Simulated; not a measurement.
**Run report: C2H5BrSSi (charge +4), single-point calculation**

The run: single-point calculation of C2H5BrSSi, charge +4. Method and program: UKS wB97X-V/def2-mTZVPP.

Some settings of this run were made unusual or wrong on purpose. The geometry comes from this level: PBE0-D4/def2-TZVP. Figures and captions count atoms from 1; the log counts them from 0 in places.

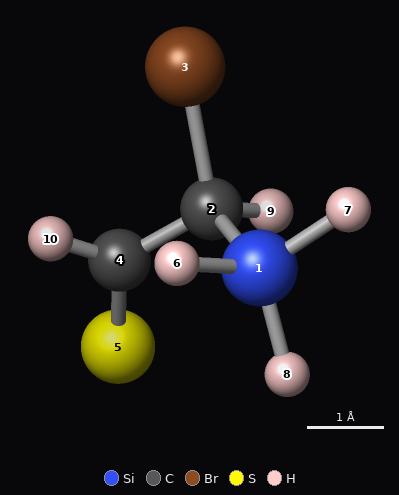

Fig. 1: The input geometry (ball-and-stick view, seen at a tilt; atoms are numbered from 1 in the order of the input). Bond lengths as drawn: Br–C 1.96 Å, C–C 1.47 Å, C–H 1.09 Å, C–S 1.61 Å, C–Si 1.91 Å and H–Si 1.48 Å.

### Input file
```yaml
crystal:
  periodic: [false, false, false]
  atoms:
    - {symbol: Si, position_ang: [-0.933389, -0.941027, 0.287031]}
    - {symbol: C, position_ang: [0.635865, 0.143141, 0.326825]}
    - {symbol: Br, position_ang: [0.555499, 1.172374, 1.989488]}
    - {symbol: C, position_ang: [0.678693, 1.032654, -0.845078]}
    - {symbol: S, position_ang: [1.528775, 0.725512, -2.178174]}
    - {symbol: H, position_ang: [-2.110900, -0.043992, 0.213254]}
    - {symbol: H, position_ang: [-0.961115, -1.753973, 1.525317]}
    - {symbol: H, position_ang: [-0.866663, -1.808947, -0.915130]}
    - {symbol: H, position_ang: [1.521040, -0.490140, 0.379938]}
    - {symbol: H, position_ang: [0.035297, 1.913199, -0.780370]}
basis:
  gaussian: {orbitals: def2-mTZVPP}
total_charge: 4
magnetization: {spin_polarized: true, initial_magnetization: 0}
hamiltonian: {xc: {name: wB97X-V}}
output: {forces: true}
```

Hardware: 4 threads of AMD EPYC, 15 GiB of memory available, shared host.

Run as:
```bash
dft run in.yaml --threads 4 --pin off --events-out ev --progress --plain --max-ram 10444MiB
```

### The program's output
```
Functional definition: wB97X-V
  name "wB97X-V"
  cite "Mardirossian & Head-Gordon, Phys. Chem. Chem. Phys. 16, 9904 (2014) doi:10.1039/C3CP54374A"
  cite "Becke, J. Chem. Phys. 107, 8554 (1997) doi:10.1063/1.475007"
  cite "Vydrov & Van Voorhis, J. Chem. Phys. 133, 244103 (2010) doi:10.1063/1.3521275"
  parameter omega = 0.3/bohr
  parameter cx = 0.167
  parameter cx1 = 0.603
  parameter cx2 = 1.194
  parameter css0 = 0.556
  parameter css1 = -0.257
  parameter cos0 = 1.219
  parameter cos1 = -1.850
  parameter b = 6.0
  parameter c = 0.01
  exchange = spin_sum(e_x_unif_sr(omega)*poly(b97_u_x, 1 - cx, cx1, cx2)) + cx*exact_x_sr(omega) + exact_x_lr(omega)
  correlation = spin_sum(e_c_pw_same_spin*poly(b97_u_same, css0, css1))
      + integral(e_c_pw_opposite_spin*poly(b97_u_opposite, cos0, cos1)) + vv10(b, c)
1406 factors; integrals over basis functions are off by at most 1.0e-3 eV
374 factors; integrals over basis functions are off by at most 9.1e-6 eV
mean field evaluation 1: about -90792.3103 eV, gradient 8.7e1 eV
mean field evaluation 2: about -90707.3557 eV, gradient 1.3e2 eV
mean field evaluation 4: about -90825.9935 eV, gradient 2.9e1 eV
mean field evaluation 8: about -90832.3810 eV, gradient 6.4e-1 eV
mean field evaluation 16: about -90832.4776 eV, gradient 5.7e-2 eV
mean field evaluation 32: about -90832.4778 eV, gradient 5.4e-4 eV
mean field evaluation 64: about -90833.4828 eV, gradient 1.0e0 eV
mean field evaluation 96: about -90833.6040 eV, gradient 2.8e-6 eV
mean field evaluation 128: about -90833.7615 eV, gradient 1.5e-2 eV
mean field -90833.84564239 eV, -3338.0822579660 hartree, gradient 4.0e-6 eV, S^2 1.443418; 11 other end points of the search recorded, 0 dependent functions left out
the calculation of the forces begins
reference -90833.84564082 eV, -3338.0822579081 hartree; 39, 39 occupied and 114, 114 virtual orbitals, 1406 factors
Total energy: -90833.84564082 eV, -3338.0822579081 hartree
Atom 0 at    -0.933389    -0.941027     0.287031 Å, force    -2.290372     0.629050    -2.738775 eV/Å
Atom 1 at     0.635865     0.143141     0.326825 Å, force     1.368005     1.458787     0.642001 eV/Å
Atom 2 at     0.555499     1.172374     1.989488 Å, force     0.265017     0.233491     0.725694 eV/Å
Atom 3 at     0.678693     1.032654    -0.845078 Å, force     0.019072    -0.330643    -0.087830 eV/Å
Atom 4 at     1.528775     0.725512    -2.178174 Å, force     0.793840     0.428406    -1.456034 eV/Å
Atom 5 at    -2.110900    -0.043992     0.213254 Å, force    -0.442475     0.467256     0.906730 eV/Å
Atom 6 at    -0.961115    -1.753973     1.525317 Å, force    -0.392052    -2.010426     2.312381 eV/Å
Atom 7 at    -0.866663    -1.808947    -0.915130 Å, force     0.647585    -1.299484    -0.210190 eV/Å
Atom 8 at     1.521040    -0.490140     0.379938 Å, force     0.438789    -0.800386     0.435376 eV/Å
Atom 9 at     0.035297     1.913199    -0.780370 Å, force    -0.407409     1.223949    -0.529353 eV/Å
Dipole moment:    -0.343084    -1.094276    -2.126581 e Å
```

### Outcome

```tsv
quantity	value
outcome	converged
total energy	−90833.8456 eV
⟨S²⟩	1.443
SCF solution under orbital rotations	stable
largest force (length of the vector)	3.625 eV/Å
wall time	59 s (CPU time 3.7 min)
peak memory	1.1 GiB
```

### Diagnosis

The input was spoiled on purpose: charge. The program still converged, but the numbers can't be taken as results for the intended system. ⟨S²⟩ is 1.44 against 0.00 for a pure state: the solution is spin-contaminated.
